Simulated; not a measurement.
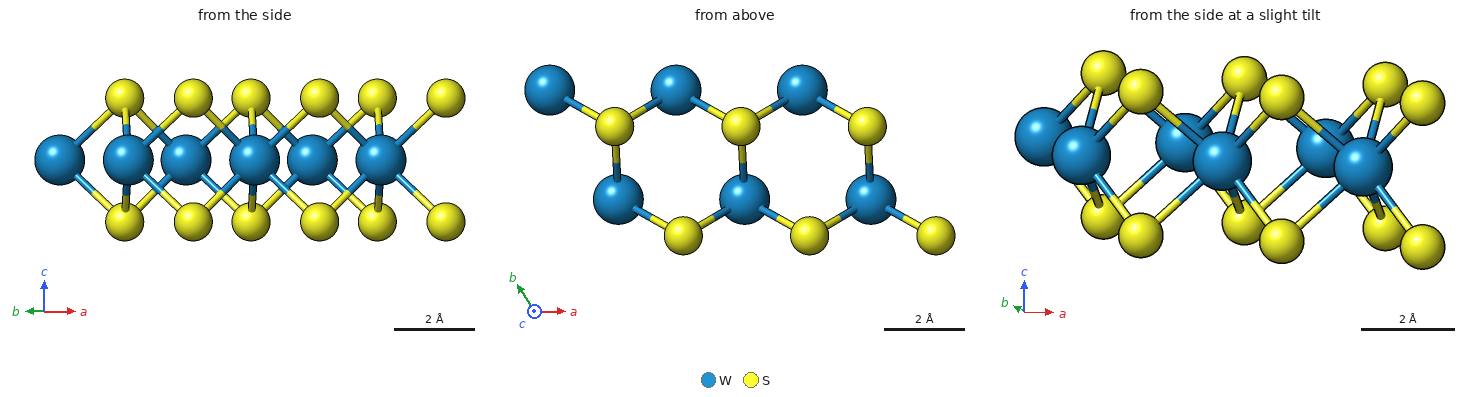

A ball-and-stick picture of a periodic sheet, seen from the side, from above and from the side at a slight tilt. The surface normal points up in side views; the vacuum is left out. 3×2 cells are drawn in the plane, with atoms at the edges repeated.

The cell holds 1 W, 2 S.

Q: With which atoms do the two faces end?

A: The top face ends in S, the bottom face in S. The two faces are alike.

Q: What height do the atoms span?

A: About 3.1 Å from the lowest to the highest atom.

Q: Go down through the slab and list the planes.

A: Three planes: S / W / S.

Q: Give the coordination of the atoms.

A: W bonds to six S in a trigonal prismatic arrangement at about 2.4 Å. S bonds to three W in a trigonal pyramidal arrangement at about 2.4 Å. Not all metal-metal contacts are counted. The bonds build WS2 layers parallel to the surface.

Origin of the cell: a structure listed in the Materials Project. The cell was then strained or its atoms displaced on purpose. The program was used for an electronic-structure calculation on it.

Time and hardware: the PBEsol single point behind this (3 atoms in its input) took 57 s (wall time) on one thread of Intel Xeon at 2.5 GHz (Skylake/Cascade Lake), with a peak memory of 0.62 GiB. The host was shared with other jobs. The program was a development build.
